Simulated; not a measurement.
**Geometry relaxation, with input and output: TaAgO3 (part 1 of 2)**

The run: geometry relaxation of TaAgO3 (Pm-3m, 5 atoms in the cell). Method and program: DFT, PBEsol, plane waves, PAW, no spin polarisation.

The structure derives from a Materials Project entry. The geometry comes from this level: PBE. Figures and captions count atoms from 1; the log counts them from 0 in places.

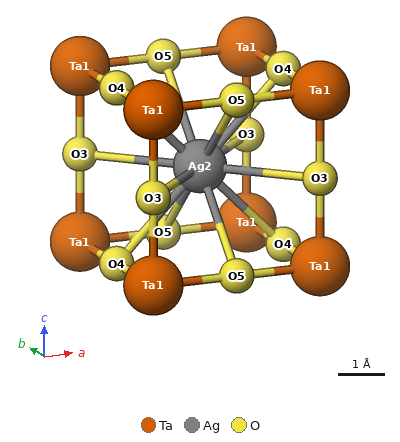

**Figure 1.** The input geometry (ball-and-stick view of the cell of the calculation, seen slightly off an axis; atoms are numbered from 1 in the order of the input). An atom can appear more than once, as a periodic image.

## Key numbers

| quantity | value |
| --- | --- |
| outcome | converged |
| space group (tolerance 0.01 Å) | Pm-3m (221) |
| electrons treated | 50 |
| free energy | −19013.5366 eV |
| Fermi energy | 11.818 eV |
| gap on the k-point mesh | 1.62 eV |
| pressure | 0.00 GPa |
| final volume | 61.70 Å³ |
| largest force (length of the vector) at the end | under 0.001 eV/Å |
| final cell | a = 3.951 Å, b = 3.951 Å, c = 3.951 Å, α = 90.00°, β = 90.00°, γ = 90.00° |
| hardware | 4 threads of AMD EPYC (Zen 5), 32 GiB of memory available, shared host |
| wall time | 2.2 s (CPU time 6.8 s) |
| peak memory | 0.47 GiB |

## Remarks

Spin–orbit coupling is left out, which matters for Ta.

## Input file
```yaml
crystal:
  lattice:
    - [3.9932452834, 0.0, 0.0]
    - [0.0, 3.9932452834, 0.0]
    - [0.0, 0.0, 3.9932452834]
  atoms:
    - { symbol: Ta, position: [0.0, 0.0, 0.0] }
    - { symbol: Ag, position: [0.5, 0.5, 0.5] }
    - { symbol: O, position: [0.0, 0.0, 0.5] }
    - { symbol: O, position: [0.0, 0.5, 0.0] }
    - { symbol: O, position: [0.5, 0.0, 0.0] }
kpoints:
  mp_grid: { grid: [6, 6, 6] }
hamiltonian:
  xc: pbesol
scf:
  occupations: { method: fermi_dirac, width: 0.02 }
relax:
  f_tol: 0.005
  cell: {}
output:
  write_density: true
  write_potential: true
  elf: true
  volumetric_format: npy
```

Launch command:
```bash
dft run input.yaml --threads 4 --pin off --max-ram 5529MiB --backend cpu --events-out ev --progress --plain --runs-dir out
```

## The program's output
```
Engine: dft, x86_64-unknown-linux-gnu
Pseudopotentials: kind: paw
Pseudopotential: Ta, paw, valence charge 13, recommended cutoff 420 eV (normal), Ta.paw
Pseudopotential: Ag, paw, valence charge 19, recommended cutoff 420 eV (normal), Ag.paw
Pseudopotential: O, paw, valence charge 6, recommended cutoff 420 eV (normal), O.paw
Functional definition: PBEsol
  exchange = pbesol_x
  correlation = pbesol_c
Crystal: 5 atoms, lattice volume = 63.676 Å³
Basis set: ecut = 420 eV, 1237 PW (Γ), exchange–correlation on 54×54×54 points (8 copies of the dense FFT grid, shifted against one another)
Bands: 30, of which v1, the nominal top of the filled ones, is band 25 counted from 1 (24 counted from 0)
Symmetry: 48 space group operations
Space group: Pm-3m (ITA 221), of the structure as read, at distance tolerance 4.0e-5 Å
k-points: 20 of 216
Non-local potential: Ta, projectors of the file, l = 0: 3, l = 1: 2, l = 2: 2, l = 3: 1
Non-local potential: Ag, projectors of the file, l = 0: 3, l = 1: 2, l = 2: 2, l = 3: 1
Non-local potential: O, projectors of the file, l = 0: 2, l = 1: 2, l = 2: 1
PAW form: soft (Blöchl's): semilocal exchange-correlation on the pseudo side does not see the compensation charge
PAW frozen core: Ta, regenerated for the run's functional, and the local potential with it (the file was generated under x = pbe(κ = 0.804, μ = 0.2195149727645171), c = pbe(β = 0.06672455060314922))
PAW frozen core: Ag, regenerated for the run's functional, and the local potential with it (the file was generated under x = pbe(κ = 0.804, μ = 0.2195149727645171), c = pbe(β = 0.06672455060314922))
PAW frozen core: O, regenerated for the run's functional, and the local potential with it (the file was generated under x = pbe(κ = 0.804, μ = 0.2195149727645171), c = pbe(β = 0.06672455060314922))
PAW one-centre angular grid: Ta, 590 points (default); XC on 64 Gauss nodes
PAW one-centre angular grid: Ag, 590 points (default); XC on 64 Gauss nodes
PAW one-centre angular grid: O, 110 points (default); XC on 64 Gauss nodes
Initial density: superposition of atomic densities (neutral atoms: chi_scale 0, normalization atom), corrected by the library's trained network
Initial wavefunctions: pseudopotential atomic-orbital guess
Functional: x = pbesol(κ = 0.804, μ = 0.12345679012345678), c = pbesol(β = 0.046)
SCF iter   1: F=—  HF=-19013.533936 eV  |F-HF|=—  |Δ(HF+E_count)|=         —  Δρ=1.73e-2  dr2=1.66e-1  ethr=1.77e-3  ⟨swp⟩=6.0  Hψ=2325  notcnv=0
preconditioner: auto → Resta (q_TF=auto, 2.621 Å⁻¹)  ε∞=8.7  [insulator: Δε(μ)=1.419 eV  Ē_g=9.784 eV  σ=0.020 eV  W_gap=1.00  n_scr=18 (ndim 8)  ℏωp=27.1 eV  f_vac=0.006  D(μ)=0.00/eV (n_scr^D=0)  ε∞_Penn≈8.7]
SCF iter   2: F=—  HF=-19013.500502 eV  |F-HF|=—  |Δ(HF+E_count)|=   3.34e-2  Δρ=5.66e-3  dr2=2.16e-2  ethr=3.31e-4  ⟨swp⟩=2.2  Hψ=923  notcnv=0  defer=17
SCF iter   3: F=—  HF=-19013.495937 eV  |F-HF|=—  |Δ(HF+E_count)|=   4.56e-3  Δρ=1.19e-3  dr2=7.44e-4  ethr=4.31e-5  ⟨swp⟩=2.0  Hψ=969  notcnv=0  defer=20
SCF iter   4: F=—  HF=-19013.495849 eV  |F-HF|=—  |Δ(HF+E_count)|=   8.76e-5  Δρ=2.15e-4  dr2=1.59e-5  ethr=1.49e-6  ⟨swp⟩=2.6  Hψ=901  notcnv=0  defer=20
SCF iter   5: F=—  HF=-19013.495297 eV  |F-HF|=—  |Δ(HF+E_count)|=   5.52e-4  Δρ=4.97e-5  dr2=9.81e-7  ethr=3.18e-8  ⟨swp⟩=2.0  Hψ=1071  notcnv=0  defer=20
SCF iter   6: F=-19013.495298 eV  HF=-19013.495298 eV  |F-HF|=1.02e-7  |Δ(HF+E_count)|=   1.34e-6  Δρ=1.32e-5  dr2=9.97e-8  ethr=2.00e-10  ⟨swp⟩=8.6  Hψ=3797  notcnv=0
SCF 1 converged in 6 iterations: F = -19013.495298 eV  dr2 = 9.97e-8
  greatest PAW one-centre occupation: 1.000 electrons in one spin orbital (limit 2), on the Ag atom at site 1 (counted from 0), in its partial waves of l = 0
relax step   1: F+E_penalty+E_count = -19013.49529844 eV  Δ(F+E_penalty+E_count) = +0.000e0 eV  max|allowed force component| = 4.702e-29 eV/Å  Δτ_max = 0.0000 Å  P = -6.519 GPa  Ω = 63.676 Å³  (6 SCF iters, dr2 threshold 1.00e-7 eV, accepted)
Crystal: 5 atoms, lattice volume = 61.199 Å³
Basis set: ecut = 420 eV, 1213 PW (Γ), exchange–correlation on 54×54×54 points (8 copies of the dense FFT grid, shifted against one another)
Initial density: handed on by an earlier stage of this run
Initial wavefunctions: those handed on with the density
iter 1 solved again at ethr=3.08e-5 eV; its pass at ethr=3.10e-3 eV (dr2=1.54e-2 eV) is discarded
SCF iter   1: F=—  HF=-19013.547859 eV  |F-HF|=—  |Δ(HF+E_count)|=         —  Δρ=5.76e-3  dr2=1.59e-2  ethr=3.08e-5  ⟨swp⟩=1.1  Hψ=3125  notcnv=0
preconditioner: auto → Resta (q_TF=auto, 2.638 Å⁻¹)  ε∞=8.4  [insulator: Δε(μ)=1.691 eV  Ē_g=10.190 eV  σ=0.020 eV  W_gap=1.00  n_scr=18 (ndim 8)  ℏωp=27.7 eV  f_vac=0.001  D(μ)=0.00/eV (n_scr^D=0)  ε∞_Penn≈8.4]
SCF iter   2: F=—  HF=-19013.543554 eV  |F-HF|=—  |Δ(HF+E_count)|=   4.30e-3  Δρ=2.16e-3  dr2=3.25e-3  ethr=3.08e-5  ⟨swp⟩=2.0  Hψ=1025  notcnv=0
SCF iter   3: F=—  HF=-19013.542637 eV  |F-HF|=—  |Δ(HF+E_count)|=   9.17e-4  Δρ=9.89e-4  dr2=6.74e-4  ethr=6.51e-6  ⟨swp⟩=2.1  Hψ=954  notcnv=0
SCF iter   4: F=—  HF=-19013.542437 eV  |F-HF|=—  |Δ(HF+E_count)|=   2.00e-4  Δρ=2.24e-4  dr2=2.58e-5  ethr=1.35e-6  ⟨swp⟩=2.0  Hψ=938  notcnv=0
SCF iter   5: F=—  HF=-19013.541843 eV  |F-HF|=—  |Δ(HF+E_count)|=   5.95e-4  Δρ=4.51e-5  dr2=1.13e-6  ethr=5.17e-8  ⟨swp⟩=3.0  Hψ=1238  notcnv=0
SCF iter   6: F=-19013.541843 eV  HF=-19013.541843 eV  |F-HF|=4.16e-8  |Δ(HF+E_count)|=   4.40e-7  Δρ=2.24e-5  dr2=2.25e-7  ethr=1.00e-9  ⟨swp⟩=9.0  Hψ=3812  notcnv=0
SCF 2 converged in 6 iterations: F = -19013.541843 eV  dr2 = 2.25e-7
relax step   2: F+E_penalty+E_count = -19013.54184316 eV  Δ(F+E_penalty+E_count) = -4.654e-2 eV  max|allowed force component| = 2.930e-28 eV/Å  Δτ_max = 0.0000 Å  P = +2.054 GPa  Ω = 61.199 Å³  energy of the carried Pulay correction = +9.726e-3 eV  (6 SCF iters, dr2 threshold 5.00e-7 eV, accepted)
Crystal: 5 atoms, lattice volume = 61.775 Å³
iter 1 solved again at ethr=2.32e-6 eV; its pass at ethr=3.10e-3 eV (dr2=1.16e-3 eV) is discarded
SCF iter   1: F=—  HF=-19013.543933 eV  |F-HF|=—  |Δ(HF+E_count)|=         —  Δρ=1.41e-3  dr2=9.74e-4  ethr=2.32e-6  ⟨swp⟩=2.0  Hψ=3059  notcnv=0
preconditioner: auto → Resta (q_TF=auto, 2.634 Å⁻¹)  ε∞=8.4  [insulator: Δε(μ)=1.602 eV  Ē_g=10.134 eV  σ=0.020 eV  W_gap=1.00  n_scr=18 (ndim 8)  ℏωp=27.5 eV  f_vac=0.002  D(μ)=0.00/eV (n_scr^D=0)  ε∞_Penn≈8.4]
SCF iter   2: F=—  HF=-19013.543679 eV  |F-HF|=—  |Δ(HF+E_count)|=   2.54e-4  Δρ=5.25e-4  dr2=2.02e-4  ethr=1.95e-6  ⟨swp⟩=2.0  Hψ=925  notcnv=0
SCF iter   3: F=—  HF=-19013.543035 eV  |F-HF|=—  |Δ(HF+E_count)|=   6.44e-4  Δρ=2.49e-4  dr2=4.28e-5  ethr=4.03e-7  ⟨swp⟩=2.5  Hψ=862  notcnv=0
SCF iter   4: F=—  HF=-19013.543022 eV  |F-HF|=—  |Δ(HF+E_count)|=   1.26e-5  Δρ=5.56e-5  dr2=1.55e-6  ethr=8.56e-8  ⟨swp⟩=2.0  Hψ=940  notcnv=0
SCF iter   5: F=-19013.543023 eV  HF=-19013.543023 eV  |F-HF|=2.16e-8  |Δ(HF+E_count)|=   3.25e-7  Δρ=8.34e-6  dr2=4.70e-8  ethr=1.00e-9  ⟨swp⟩=8.6  Hψ=3952  notcnv=0
SCF 3 converged in 5 iterations: F = -19013.543023 eV  dr2 = 4.70e-8
relax step   3: F+E_penalty+E_count = -19013.54302264 eV  Δ(F+E_penalty+E_count) = -1.179e-3 eV  max|allowed force component| = 1.751e-29 eV/Å  Δτ_max = 0.0000 Å  P = -0.101 GPa  Ω = 61.775 Å³  energy of the carried Pulay correction = +7.431e-3 eV  (5 SCF iters, dr2 threshold 5.00e-7 eV, accepted)
Crystal: 5 atoms, lattice volume = 61.748 Å³
iter 1 solved again at ethr=5.33e-9 eV; its pass at ethr=3.10e-3 eV (dr2=2.66e-6 eV) is discarded
SCF iter   1: F=—  HF=-19013.543729 eV  |F-HF|=—  |Δ(HF+E_count)|=         —  Δρ=7.34e-5  dr2=2.25e-6  ethr=5.33e-9  ⟨swp⟩=2.0  Hψ=2990  notcnv=0
preconditioner: auto → Resta (q_TF=auto, 2.634 Å⁻¹)  ε∞=8.4  [insulator: Δε(μ)=1.619 eV  Ē_g=10.134 eV  σ=0.020 eV  W_gap=1.00  n_scr=18 (ndim 8)  ℏωp=27.6 eV  f_vac=0.002  D(μ)=0.00/eV (n_scr^D=0)  ε∞_Penn≈8.4]
SCF iter   2: F=—  HF=-19013.543140 eV  |F-HF|=—  |Δ(HF+E_count)|=   5.89e-4  Δρ=2.71e-5  dr2=4.77e-7  ethr=4.50e-9  ⟨swp⟩=2.0  Hψ=1080  notcnv=0
SCF iter   3: F=—  HF=-19013.543140 eV  |F-HF|=—  |Δ(HF+E_count)|=   1.16e-7  Δρ=1.39e-5  dr2=1.13e-7  ethr=9.54e-10  ⟨swp⟩=1.9  Hψ=675  notcnv=0
SCF iter   4: F=-19013.543140 eV  HF=-19013.543140 eV  |F-HF|=7.09e-10  |Δ(HF+E_count)|=   3.67e-8  Δρ=2.27e-6  dr2=2.64e-9  ethr=5.14e-11  ⟨swp⟩=6.3  Hψ=3722  notcnv=0
SCF 4 converged in 4 iterations: F = -19013.543140 eV  dr2 = 2.64e-9
relax step   4: F+E_penalty+E_count = -19013.54313987 eV  Δ(F+E_penalty+E_count) = -1.172e-4 eV  max|allowed force component| = 2.829e-29 eV/Å  Δτ_max = 0.0000 Å  P = -0.002 GPa  Ω = 61.748 Å³  energy of the carried Pulay correction = +7.539e-3 eV  (4 SCF iters, dr2 threshold 2.57e-8 eV, accepted)
Initial wavefunctions: pseudopotential atomic-orbital guess (no wavefunctions were taken with the density)
iter 1 solved again at ethr=6.33e-8 eV; its pass at ethr=3.10e-3 eV (dr2=3.17e-5 eV) is discarded
SCF iter   1: F=—  HF=-19013.537147 eV  |F-HF|=—  |Δ(HF+E_count)|=         —  Δρ=2.46e-4  dr2=5.23e-6  ethr=6.33e-8  ⟨swp⟩=3.8  Hψ=3881  notcnv=0
preconditioner: auto → Resta (q_TF=auto, 2.634 Å⁻¹)  ε∞=8.4  [insulator: Δε(μ)=1.618 eV  Ē_g=10.134 eV  σ=0.020 eV  W_gap=1.00  n_scr=18 (ndim 8)  ℏωp=27.6 eV  f_vac=0.002  D(μ)=0.00/eV (n_scr^D=0)  ε∞_Penn≈8.4]
SCF iter   2: F=—  HF=-19013.536560 eV  |F-HF|=—  |Δ(HF+E_count)|=   5.88e-4  Δρ=1.18e-4  dr2=1.39e-6  ethr=1.05e-8  ⟨swp⟩=2.0  Hψ=1000  notcnv=0
SCF iter   3: F=—  HF=-19013.536564 eV  |F-HF|=—  |Δ(HF+E_count)|=   3.83e-6  Δρ=3.69e-5  dr2=1.32e-7  ethr=2.78e-9  ⟨swp⟩=2.4  Hψ=818  notcnv=0
SCF iter   4: F=—  HF=-19013.536564 eV  |F-HF|=—  |Δ(HF+E_count)|=   1.31e-7  Δρ=3.21e-6  dr2=3.97e-9  ethr=2.64e-10  ⟨swp⟩=2.0  Hψ=940  notcnv=0
SCF iter   5: F=—  HF=-19013.536564 eV  |F-HF|=—  |Δ(HF+E_count)|=  7.28e-12  Δρ=8.28e-7  dr2=5.03e-10  ethr=7.95e-12  ⟨swp⟩=2.0  Hψ=930  notcnv=0
SCF iter   6: F=-19013.536564 eV  HF=-19013.536564 eV  |F-HF|=3.64e-12  |Δ(HF+E_count)|=  1.20e-10  Δρ=2.71e-7  dr2=3.78e-11  ethr=1.00e-12  ⟨swp⟩=4.8  Hψ=2988  notcnv=0
SCF 5 converged in 6 iterations: F = -19013.536564 eV  dr2 = 3.78e-11
relax step   5: F+E_penalty+E_count = -19013.53656367 eV  Δ(F+E_penalty+E_count) = +6.576e-3 eV  max|allowed force component| = 2.251e-29 eV/Å  Δτ_max = 0.0000 Å  P = -0.183 GPa  Ω = 61.748 Å³  stress off target by 1.83e-1 GPa  SCF on the basis re-selected at this cell (its energy is not comparable with the rows above)  (6 SCF iters)
basis re-selected at this cell: Δ(F+E_penalty+E_count) = +6.576e-3 eV, ΔP = -0.181 GPa vs the last step (what re-selecting the basis moved, of the pressure what is left beyond the Pulay correction that the steps carried, after the strain that the cell walked since its last selection, with what the two solves' SCF thresholds leave and, on support functions, any second-order correction that the steps lacked; it is no measure of the basis error at this ecutwfc). This SCF's stress stands 1.83e-1 GPa from its target on what of the cell is left free (relax.cell.stress_tol is 5.00e-2 GPa) and its largest allowed force component is 2.25e-29 eV/Å (relax.f_tol is 5.00e-3 eV/Å): not within both, so this SCF does not close the relaxation
Crystal: 5 atoms, lattice volume = 61.698 Å³
iter 1 solved again at ethr=1.80e-8 eV; its pass at ethr=3.10e-3 eV (dr2=9.02e-6 eV) is discarded
SCF iter   1: F=—  HF=-19013.537384 eV  |F-HF|=—  |Δ(HF+E_count)|=         —  Δρ=1.28e-4  dr2=7.68e-6  ethr=1.80e-8  ⟨swp⟩=2.0  Hψ=2997  notcnv=0
preconditioner: auto → Resta (q_TF=auto, 2.634 Å⁻¹)  ε∞=8.4  [insulator: Δε(μ)=1.621 eV  Ē_g=10.140 eV  σ=0.020 eV  W_gap=1.00  n_scr=18 (ndim 8)  ℏωp=27.6 eV  f_vac=0.002  D(μ)=0.00/eV (n_scr^D=0)  ε∞_Penn≈8.4]
SCF iter   2: F=—  HF=-19013.536793 eV  |F-HF|=—  |Δ(HF+E_count)|=   5.91e-4  Δρ=4.62e-5  dr2=1.63e-6  ethr=1.54e-8  ⟨swp⟩=2.0  Hψ=1000  notcnv=0
SCF iter   3: F=—  HF=-19013.536793 eV  |F-HF|=—  |Δ(HF+E_count)|=   4.06e-7  Δρ=2.35e-5  dr2=4.19e-7  ethr=3.26e-9  ⟨swp⟩=1.9  Hψ=638  notcnv=0
SCF iter   4: F=-19013.536793 eV  HF=-19013.536793 eV  |F-HF|=9.09e-11  |Δ(HF+E_count)|=   1.31e-7  Δρ=4.30e-6  dr2=1.18e-8  ethr=1.67e-10  ⟨swp⟩=6.3  Hψ=3900  notcnv=0
SCF 6 converged in 4 iterations: F = -19013.536793 eV  dr2 = 1.18e-8
relax step   6: F+E_penalty+E_count = -19013.53679283 eV  Δ(F+E_penalty+E_count) = -2.292e-4 eV  max|allowed force component| = 5.101e-30 eV/Å  Δτ_max = 0.0000 Å  P = -0.000 GPa  Ω = 61.698 Å³  energy of the carried Pulay correction = +2.005e-4 eV  (4 SCF iters, dr2 threshold 8.35e-8 eV, accepted)
iter 1 solved again at ethr=6.09e-8 eV; its pass at ethr=3.10e-3 eV (dr2=3.04e-5 eV) is discarded
SCF iter   1: F=—  HF=-19013.537155 eV  |F-HF|=—  |Δ(HF+E_count)|=         —  Δρ=1.60e-5  dr2=4.98e-8  ethr=6.09e-8  ⟨swp⟩=3.8  Hψ=3880  notcnv=0
preconditioner: auto → Resta (q_TF=auto, 2.634 Å⁻¹)  ε∞=8.4  [insulator: Δε(μ)=1.620 eV  Ē_g=10.140 eV  σ=0.020 eV  W_gap=1.00  n_scr=18 (ndim 8)  ℏωp=27.6 eV  f_vac=0.002  D(μ)=0.00/eV (n_scr^D=0)  ε∞_Penn≈8.4]
SCF iter   2: F=—  HF=-19013.536563 eV  |F-HF|=—  |Δ(HF+E_count)|=   5.91e-4  Δρ=9.29e-6  dr2=2.54e-8  ethr=9.95e-11  ⟨swp⟩=3.0  Hψ=1334  notcnv=0
SCF iter   3: F=—  HF=-19013.536563 eV  |F-HF|=—  |Δ(HF+E_count)|=   2.34e-9  Δρ=4.69e-6  dr2=6.13e-9  ethr=5.08e-11  ⟨swp⟩=2.1  Hψ=784  notcnv=0
SCF iter   4: F=—  HF=-19013.536563 eV  |F-HF|=—  |Δ(HF+E_count)|=   1.50e-9  Δρ=1.03e-6  dr2=7.89e-10  ethr=1.23e-11  ⟨swp⟩=2.1  Hψ=814  notcnv=0
SCF iter   5: F=—  HF=-19013.536563 eV  |F-HF|=—  |Δ(HF+E_count)|=  1.02e-10  Δρ=6.96e-7  dr2=1.04e-10  ethr=1.58e-12  ⟨swp⟩=2.4  Hψ=879  notcnv=0
SCF iter   6: F=-19013.536563 eV  HF=-19013.536563 eV  |F-HF|=3.64e-12  |Δ(HF+E_count)|=  4.00e-11  Δρ=2.53e-7  dr2=1.53e-11  ethr=1.00e-12  ⟨swp⟩=5.8  Hψ=2692  notcnv=0
SCF 7 converged in 6 iterations: F = -19013.536563 eV  dr2 = 1.53e-11
relax step   7: F+E_penalty+E_count = -19013.53656343 eV  Δ(F+E_penalty+E_count) = +2.294e-4 eV  max|allowed force component| = 1.078e-29 eV/Å  Δτ_max = 0.0000 Å  P = -0.003 GPa  Ω = 61.698 Å³  stress off target by 3.09e-3 GPa  SCF on the basis re-selected at this cell (its energy is not comparable with the rows above)  (6 SCF iters)
```

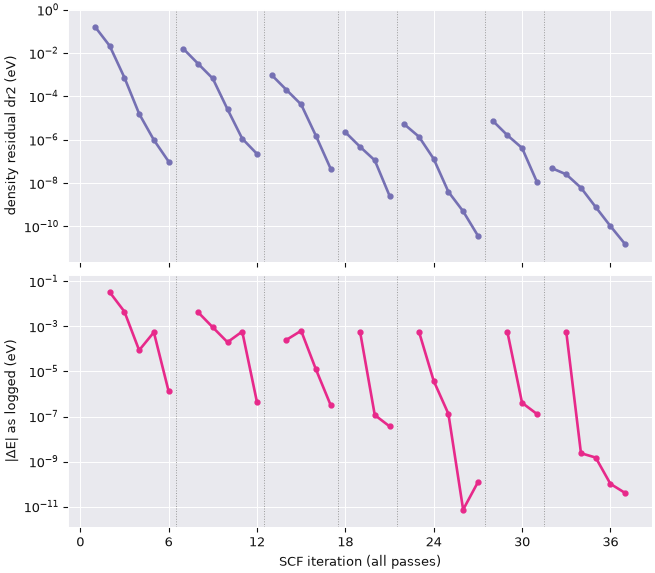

**Figure 2.** Convergence of the self-consistent field: density residual dr2 and size of the energy change against the SCF iteration. The dotted lines part the SCF passes of the relaxation: geometry steps, rejected trials and re-solves on a re-selected basis. The 7 passes take 4 to 6 iterations each, 37 in all.

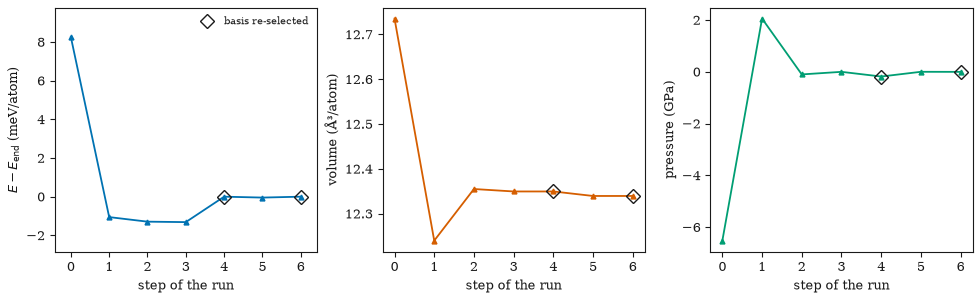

**Figure 3.** Progress of the relaxation, step by step (the first geometry is step 0 here and step 1 in the log).
